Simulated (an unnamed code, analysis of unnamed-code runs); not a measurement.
# How often does Li try the jump in Li2CdCl4 (Imma)?

Aim: the prefactor of a hop in Li2CdCl4 (Imma) (V_Li hop (4.4 Å), charge −1) from the modes of the moving atom at the start and at the top of a path found beforehand. Model: a cell of 56 host atoms with 1 Li taken out.

Program: the unnamed code. Level of theory: plane-wave PAW DFT, PBEsol; finite-difference force constants of the moving atom alone. Results are calculated unless marked as measured.

### Step 1. Set-up

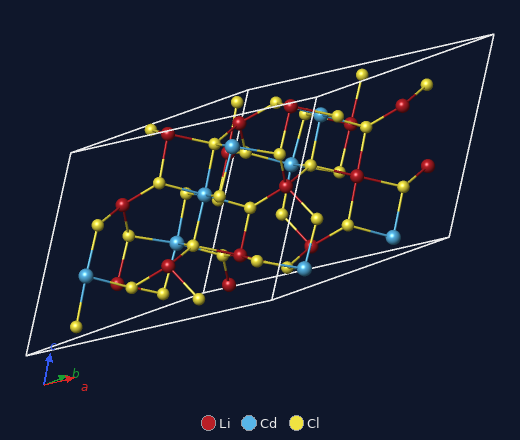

Start, viewed slightly off an axis; lithium red, cadmium blue, chlorine yellow.

The cell holds 55 atoms: 15 Li, 8 Cd and 32 Cl. Its edges and angles: a = 12.949 Å, b = 12.809 Å, c = 10.609 Å, α = 66.4°, β = 65.0°, γ = 48.6°. It derives from Li2CdCl4 (space group Imma). Nearest the centre at fractional (0.089, 0.214, 0.411): Cl52 at 1.21 Å, Li13 at 2.24 Å, Cl35 at 2.93 Å, Cl31 at 2.97 Å, Cl41 at 2.99 Å, Cd16 at 3.24 Å, Li8 at 3.33 Å, Cd20 at 3.36 Å. The cell carries charge −1.

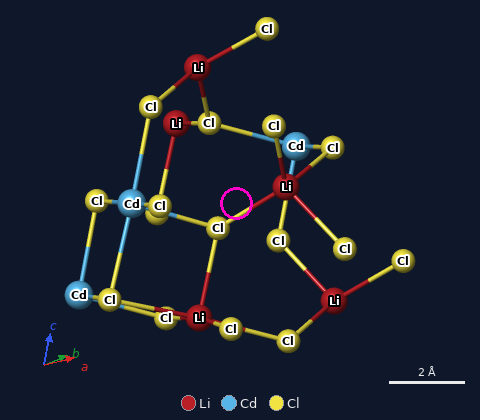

The atoms within 5 Å of the centre. A ring marks the middle of the ideal hop wherever no atom is near it.

The cell's shortest repeat is 10.6 Å.

### Step 2. Vibrations of the moving atom at the start point

Harmonic transition-state theory takes the prefactor from the modes at the minimum and at the top. Only the moving atom is displaced, by 0.02 Å, which takes six displaced runs and a reference; the host's atoms are held.

qm1.start.modes/input.yaml

```yaml
crystal:
  lattice:
    - [0.0, 7.62069338, 10.46883164]
    - [7.38023042, 0.0, 10.46883164]
    - [7.38023042, 7.62069338, 0.0]
  atoms:
    - { symbol: Li, position: [0.19423311, 0.44874285, 0.05609803] }
    - { symbol: Li, position: [0.44047695, 0.70177177, 0.30544804] }
    - { symbol: Li, position: [0.69821375, 0.94652392, 0.55151027] }
    - { symbol: Li, position: [0.94461823, 0.19779327, 0.80918229] }
    - { symbol: Li, position: [0.12216522, 0.62755185, 0.62278282] }
    - { symbol: Li, position: [0.37523335, 0.87479022, 0.87483048] }
    - { symbol: Li, position: [0.6274288, 0.12229938, 0.12774457] }
    - { symbol: Li, position: [0.11987478, 0.13156158, 0.13071663] }
    - { symbol: Li, position: [0.37498869, 0.37491682, 0.37491096] }
    - { symbol: Li, position: [0.63069814, 0.61787731, 0.61942965] }
    - { symbol: Li, position: [0.87547475, 0.8745049, 0.87552213] }
    - { symbol: Li, position: [0.05201414, 0.80310814, 0.19818626] }
    - { symbol: Li, position: [0.30904249, 0.0482227, 0.44499613] }
    - { symbol: Li, position: [0.55519624, 0.30123164, 0.69519481] }
    - { symbol: Li, position: [0.80561361, 0.55178632, 0.94140455] }
    - { symbol: Cd, position: [-0.00351492, 0.00912748, 0.50008686] }
    - { symbol: Cd, position: [0.24889111, 0.25075027, 0.75008912] }
    - { symbol: Cd, position: [0.50149607, 0.49900389, 7.357e-05] }
    - { symbol: Cd, position: [0.7528417, 0.74091344, 0.25049076] }
    - { symbol: Cd, position: [-0.0003038, 0.49416889, 0.49725272] }
    - { symbol: Cd, position: [0.25032409, 0.74998157, 0.74872702] }
    - { symbol: Cd, position: [0.50007411, -0.00035962, 0.00102525] }
    - { symbol: Cd, position: [0.75036098, 0.2555169, 0.25320205] }
    - { symbol: Cl, position: [0.14038605, 0.11548718, 0.88154357] }
    - { symbol: Cl, position: [0.38731073, 0.36788429, 0.13214194] }
    - { symbol: Cl, position: [0.62251523, 0.63167099, 0.38419866] }
    - { symbol: Cl, position: [0.88784357, 0.86992031, 0.63133087] }
    - { symbol: Cl, position: [0.24292625, 0.74965487, 0.50589357] }
    - { symbol: Cl, position: [0.49797102, 1.00092613, 0.7523271] }
    - { symbol: Cl, position: [0.74475877, 0.24804541, 0.00731501] }
    - { symbol: Cl, position: [1.00062549, 0.50230053, 0.24979906] }
    - { symbol: Cl, position: [0.11790399, 0.63709004, 0.86294508] }
    - { symbol: Cl, position: [0.36855559, 0.8873489, 0.10953409] }
    - { symbol: Cl, position: [0.61888041, 0.13900401, 0.36187717] }
    - { symbol: Cl, position: [0.86587017, 0.38838076, 0.62706504] }
    - { symbol: Cl, position: [0.2515831, 0.24793434, -0.00174084] }
    - { symbol: Cl, position: [0.49642334, 0.49990314, 0.25038082] }
    - { symbol: Cl, position: [0.75060755, 0.747426, 0.49922164] }
    - { symbol: Cl, position: [0.99962196, 0.99659384, 0.75370072] }
    - { symbol: Cl, position: [-0.00079163, 0.00216926, 0.25125031] }
    - { symbol: Cl, position: [0.25373146, 0.24980132, 0.49995898] }
    - { symbol: Cl, position: [0.49895499, 0.50189358, 0.75174527] }
    - { symbol: Cl, position: [0.75060396, 0.75297859, 0.99673594] }
    - { symbol: Cl, position: [0.13102272, 0.61085225, 0.38818273] }
    - { symbol: Cl, position: [0.3817723, 0.86232311, 0.64034782] }
    - { symbol: Cl, position: [0.63247605, 0.1124982, 0.88761849] }
    - { symbol: Cl, position: [0.88436104, 0.3611097, 0.12344476] }
    - { symbol: Cl, position: [0.0053406, 0.50159382, 0.74309596] }
    - { symbol: Cl, position: [0.25243214, 0.74889669, 0.99741891] }
    - { symbol: Cl, position: [0.50654334, 0.00019512, 0.24442266] }
    - { symbol: Cl, position: [0.74892315, 0.24761891, 0.50084945] }
    - { symbol: Cl, position: [0.12716351, 0.11799822, 0.36623932] }
    - { symbol: Cl, position: [0.36262965, 0.38225617, 0.61790211] }
    - { symbol: Cl, position: [0.61004843, 0.6341652, 0.86876637] }
    - { symbol: Cl, position: [0.86188898, 0.87988109, 0.1193831] }
  symmetry: { detect: false }
total_charge: -1
basis:
  ecutwfc: 420
  xc_grid: 2
hamiltonian:
  xc: pbesol
kpoints:
  mp_grid: { grid: [1, 1, 1], shift: [0.25, 0.25, 0.25] }
scf:
  occupations: { method: fixed }
  max_iter: 100
phonons:
  supercell: [1, 1, 1]
  displaced_sites: [12]
  amplitude: 0.02
```

Command:

```
dft run input.yaml --threads 4 --pin off --max-ram 14131MiB --backend cpu --events-out ev --progress --plain --runs-dir out
```

Numbers of over 12 decimals in the logs are rounded to 6 here.

The program printed:

```text
[... repeated set-up lines and file paths are left out, and long positions are rounded to six places ...]
Engine: dft, aarch64-unknown-linux-gnu
Pseudopotentials: kind: paw
Pseudopotential: Li, paw, valence charge 3, recommended cutoff 420 eV (normal), Li.paw
Pseudopotential: Cd, paw, valence charge 20, recommended cutoff 420 eV (normal), Cd.paw
Pseudopotential: Cl, paw, valence charge 7, recommended cutoff 420 eV (normal), Cl.paw
Functional definition: PBEsol
  exchange = pbesol_x
  correlation = pbesol_c
Crystal: 55 atoms, lattice volume = 1177.586 Å³
Basis set: ecut = 420 eV, 23051 PW (Γ), exchange–correlation on 180×180×144 points (8 copies of the dense FFT grid, shifted against one another)
Bands: 270, of which v1, the nominal top of the filled ones, is band 215 counted from 1 (214 counted from 0)
Symmetry: 1 space group operations
k-points: 1
Non-local potential: Li, projectors of the file, l = 0: 3, l = 1: 2, l = 2: 1
Non-local potential: Cd, projectors of the file, l = 0: 3, l = 1: 2, l = 2: 2, l = 3: 1
Non-local potential: Cl, projectors of the file, l = 0: 2, l = 1: 2, l = 2: 2
PAW form: soft (Blöchl's): semilocal exchange-correlation on the pseudo side does not see the compensation charge
PAW frozen core: Cd, regenerated for the run's functional, and the local potential with it (the file was generated under x = pbe(κ = 0.804, μ = 0.219515), c = pbe(β = 0.066725))
PAW frozen core: Cl, regenerated for the run's functional, and the local potential with it (the file was generated under x = pbe(κ = 0.804, μ = 0.219515), c = pbe(β = 0.066725))
PAW one-centre angular grid: Li, 110 points (default); XC on 64 Gauss nodes
PAW one-centre angular grid: Cd, 590 points (default); XC on 64 Gauss nodes
PAW one-centre angular grid: Cl, 110 points (default); XC on 64 Gauss nodes
Initial density: superposition of atomic densities (neutral atoms scaled as one to the charged cell's electrons: chi_scale 0, normalization atom), corrected by the library's trained network
Initial wavefunctions: pseudopotential atomic-orbital guess
Functional: x = pbesol(κ = 0.804, μ = 0.123457), c = pbesol(β = 0.046)
SCF iter   1: F=—  HF=-102540.759378 eV  |F-HF|=—  |Δ(HF+E_count)|=         —  Δρ=9.42e-3  dr2=1.12e0  ethr=1.77e-3  ⟨swp⟩=5.0  Hψ=854  notcnv=0  defer=52
preconditioner: auto → Resta (q_TF=auto, 2.307 Å⁻¹)  ε∞=3.5  [insulator: Δε(μ)=3.901 eV  Ē_g=12.490 eV  n_scr=242 (ndim 8)  ℏωp=19.8 eV  f_vac=0.068  ε∞_Penn≈3.5]
SCF iter   2: F=—  HF=-102540.394410 eV  |F-HF|=—  |Δ(HF+E_count)|=   3.65e-1  Δρ=2.37e-3  dr2=9.63e-2  ethr=2.60e-4  ⟨swp⟩=3.0  Hψ=472  notcnv=0  defer=53
SCF iter   3: F=—  HF=-102540.369957 eV  |F-HF|=—  |Δ(HF+E_count)|=   2.45e-2  Δρ=8.86e-4  dr2=1.23e-2  ethr=2.24e-5  ⟨swp⟩=2.0  Hψ=326  notcnv=0  defer=53
SCF iter   4: F=—  HF=-102540.370517 eV  |F-HF|=—  |Δ(HF+E_count)|=   5.60e-4  Δρ=2.58e-4  dr2=9.34e-4  ethr=2.86e-6  ⟨swp⟩=2.0  Hψ=361  notcnv=0  defer=53
SCF iter   5: F=—  HF=-102540.371272 eV  |F-HF|=—  |Δ(HF+E_count)|=   7.55e-4  Δρ=5.86e-5  dr2=5.46e-5  ethr=2.17e-7  ⟨swp⟩=2.0  Hψ=363  notcnv=0  defer=47
SCF iter   6: F=—  HF=-102540.371423 eV  |F-HF|=—  |Δ(HF+E_count)|=   1.51e-4  Δρ=1.99e-5  dr2=5.09e-6  ethr=1.27e-8  ⟨swp⟩=2.0  Hψ=391  notcnv=0  defer=47
SCF iter   7: F=—  HF=-102540.372610 eV  |F-HF|=—  |Δ(HF+E_count)|=   1.19e-3  Δρ=1.06e-5  dr2=1.14e-6  ethr=1.18e-9  ⟨swp⟩=2.0  Hψ=434  notcnv=0  defer=47
SCF iter   8: F=—  HF=-102540.372611 eV  |F-HF|=—  |Δ(HF+E_count)|=   5.77e-7  Δρ=2.63e-6  dr2=7.43e-8  ethr=2.65e-10  ⟨swp⟩=2.0  Hψ=438  notcnv=0  defer=47
SCF iter   9: F=—  HF=-102540.372611 eV  |F-HF|=—  |Δ(HF+E_count)|=   1.06e-7  Δρ=8.16e-7  dr2=9.41e-9  ethr=1.73e-11  ⟨swp⟩=2.0  Hψ=438  notcnv=0  defer=47
SCF iter  10: F=-102540.372611 eV  HF=-102540.372611 eV  |F-HF|=6.55e-10  |Δ(HF+E_count)|=   6.32e-9  Δρ=1.78e-7  dr2=3.90e-10  ethr=1.00e-12  ⟨swp⟩=17.0  Hψ=2068  notcnv=0
SCF 1 converged in 10 iterations: F = -102540.372611 eV  dr2 = 3.90e-10
  greatest PAW one-centre occupation: 1.000 electrons in one spin orbital (limit 2), on the Cd atom at site 19 (counted from 0), in its partial waves of l = 0
Initial density: handed on by an earlier stage of this run
Initial wavefunctions: those handed on with the density
[...]
SCF 2 converged in 8 iterations: F = -102540.372271 eV  dr2 = 1.30e-11
[...]
SCF 3 converged in 5 iterations: F = -102540.372292 eV  dr2 = 5.99e-11
[...]
SCF 4 converged in 8 iterations: F = -102540.371994 eV  dr2 = 2.08e-11
[...]
SCF 5 converged in 5 iterations: F = -102540.371968 eV  dr2 = 5.58e-11
[...]
SCF iter   5: F=—  HF=-102540.372228 eV  |F-HF|=—  |Δ(HF+E_count)|=   1.17e-7  Δρ=1.78e-6  dr2=2.89e-8  ethr=4.14e-11  ⟨swp⟩=2.0  Hψ=438  notcnv=0  defer=47
SCF iter   6: F=—  HF=-102540.372228 eV  |F-HF|=—  |Δ(HF+E_count)|=   1.96e-8  Δρ=4.30e-7  dr2=1.85e-9  ethr=6.71e-12  ⟨swp⟩=2.0  Hψ=438  notcnv=0  defer=47
SCF iter   7: F=—  HF=-102540.372228 eV  |F-HF|=—  |Δ(HF+E_count)|=   1.48e-9  Δρ=1.22e-7  dr2=1.78e-10  ethr=1.00e-12  ⟨swp⟩=2.0  Hψ=408  notcnv=0  defer=47
SCF iter   8: F=-102540.372228 eV  HF=-102540.372228 eV  |F-HF|=2.91e-11  |Δ(HF+E_count)|=  3.64e-10  Δρ=3.50e-8  dr2=1.64e-11  ethr=1.00e-12  ⟨swp⟩=4.0  Hψ=759  notcnv=0
SCF 6 converged in 8 iterations: F = -102540.372228 eV  dr2 = 1.64e-11
iter 1 solved again at ethr=1.47e-10 eV; its pass at ethr=3.10e-3 eV (dr2=6.33e-7 eV) is discarded
SCF iter   1: F=—  HF=-102540.371951 eV  |F-HF|=—  |Δ(HF+E_count)|=         —  Δρ=1.75e-5  dr2=7.28e-7  ethr=1.47e-10  ⟨swp⟩=3.0  Hψ=986  notcnv=0  defer=47
SCF iter   2: F=—  HF=-102540.372076 eV  |F-HF|=—  |Δ(HF+E_count)|=   1.25e-4  Δρ=9.20e-6  dr2=2.18e-7  ethr=1.47e-10  ⟨swp⟩=2.0  Hψ=404  notcnv=0  defer=47
SCF iter   3: F=—  HF=-102540.372077 eV  |F-HF|=—  |Δ(HF+E_count)|=   7.51e-7  Δρ=6.16e-7  dr2=3.97e-9  ethr=5.06e-11  ⟨swp⟩=2.0  Hψ=388  notcnv=0  defer=47
SCF iter   4: F=—  HF=-102540.372077 eV  |F-HF|=—  |Δ(HF+E_count)|=   1.47e-9  Δρ=2.69e-7  dr2=4.11e-10  ethr=1.00e-12  ⟨swp⟩=2.0  Hψ=400  notcnv=0  defer=47
SCF iter   5: F=-102540.372077 eV  HF=-102540.372077 eV  |F-HF|=1.31e-10  |Δ(HF+E_count)|=  9.17e-10  Δρ=6.61e-8  dr2=5.08e-11  ethr=1.00e-12  ⟨swp⟩=4.0  Hψ=791  notcnv=0
SCF 7 converged in 5 iterations: F = -102540.372077 eV  dr2 = 5.08e-11
SCF converged after 10 iterations
Free energy (F): -102540.372611 eV
Harris-Foulkes:  -102540.372611 eV  (|F-HF|=6.55e-10)
Internal energy: -102540.372611 eV  (E = F + TS)
E sigma→0 (E₀):  -102540.372611 eV
Fermi energy:    2.526305 eV
--- Per-component energies (eV) ---
  E_band       = -6378.020489
  E_kinetic    = 9529.319288
  E_local      = -48711.427618  (includes V_loc(G=0)·N_el)
  E_nonlocal   = 740.776194
  E_hartree    = 21180.168247
  E_xc         = -4958.516633
  E_vxc        = -5864.703410  (∫ρ·V_xc dr)
  E_paw        = -52959.937170  (= ΣΔE_a)
  E_vpaw       = -4432.326977  (= ΣTr[D̂ρ^β])
  E_aug_tail   = 0.003287  (compensation charges beyond the density's cutoff)
  E_ewald      = -27366.003710
  E_core_change = 5.245505  (= ΣΔE_core)
  E_smearing   = -0.000000  (= −TS)
  E_closure    = -0.000000  (closes the sum)
  E_deformation_potential = -10.802585  (in the stress; not in F)
  Σ components = -102540.372611   (vs F -102540.372611, Δ=0.00e0)
--- Forces (eV/Å), atoms counted from 1 ---
  atom   1  Li    -0.01243031    -0.00279016     0.00450387
  atom   2  Li    -0.00058445    -0.00134990    -0.00260686
  [... 1 atom left out ...]
  atom   4  Li    -0.00101668     0.00250462    -0.00310575
  [... 3 atoms left out ...]
  atom   8  Li    -0.00032634    -0.00241705    -0.00458429
  [... 4 atoms left out ...]
  atom  13  Li    -0.00054067     0.00057788     0.00387372
  [... 2 atoms left out ...]
  atom  16  Cd     0.00033461     0.00027320    -0.00095329
  [... 3 atoms left out ...]
  atom  20  Cd    -0.00208952    -0.00325490     0.00196046
  [... 10 atoms left out ...]
  atom  31  Cl     0.00586752     0.00049798    -0.00607811
  [... 3 atoms left out ...]
  atom  35  Cl    -0.00065143    -0.00154610     0.00068884
  [... 5 atoms left out ...]
  atom  41  Cl    -0.00263791    -0.00137162     0.00329325
  [... 9 atoms left out ...]
  atom  51  Cl    -0.00509856    -0.00231154     0.00254719
  atom  52  Cl    -0.00057302    -0.00118172     0.00267169
  [... 3 atoms left out ...]
  max |Σ_I F_I| component: 2.70e-6 eV/Å
--- Band table (eV) ---
  k-point 0: bands = ["-97.6611", "-97.6604", "-97.6603", "-97.6601", [... 262 left out ...] "11.7772", "11.8025", "11.8185", "11.8435"]
--- Phonons: 6 displaced members + reference (amplitude 0.02 Å, Σ member SCF iterations 39) ---
  symmetry images taken by strict's conditions (phonons.symmetry_images: auto; settled by no image being taken that strict refuses)
  force constants formed among 1 of 55 sites (Li 12); the other 54 at rest. The modes move the named sites alone.
  the frequencies, the zero-point energy and the sums are of the block with the acoustic sum rule laid on its rows. Row sums over every site: 5.1e-5 eV/Å² at the most
  transpose residual: 1.2e-4 eV/Å²
  largest component of a force at the reference: 3.9e-3 eV/Å on a named site, 1.2e-2 eV/Å on a site at rest
  frequencies among the named sites at Γ of the cell (cm⁻¹): 251.90 297.50 354.77
  unstable modes among the named sites: 0
  frequencies as built, with no sum rule (cm⁻¹): 251.89 297.50 354.77
  zero-point energy: 0.056051 eV/cell   skipped modes (ω ≤ 0): 0
  not written: the harmonic force-constant file, the file of eigenvectors (these modes' are written with the force constants), the density of states and the dispersion, which are of every site
```

It took 80 s on 4 threads of Arm Neoverse V2, shared host; peak memory 2 GiB.

Reading the cycles: dr2 is the Hartree energy of the density residual (eV), the measure of convergence; HF is the Harris–Foulkes estimate of the energy, which meets the free energy F at convergence.

Numbers from this step:

| Item | Value |
| --- | --- |
| free energy | -102540.3726 eV |
| frequencies of moving atom | 251.9, 297.5, 354.8 cm⁻¹ (negative: imaginary) |

The three modes are 252, 297 and 355 cm⁻¹: all real, a minimum for this atom with the others held.

(Continued in part 2 of 2.)

[Logs are printed without paths, hosts, clocks, repeated set-up lines and the standing remarks that a program may print on its own settings, such as how far it seeks lower states.]

[Hosts, paths, dates, database ids (printed as entryN), source tags and the programs' standing remarks are cut or masked in the printed files.]
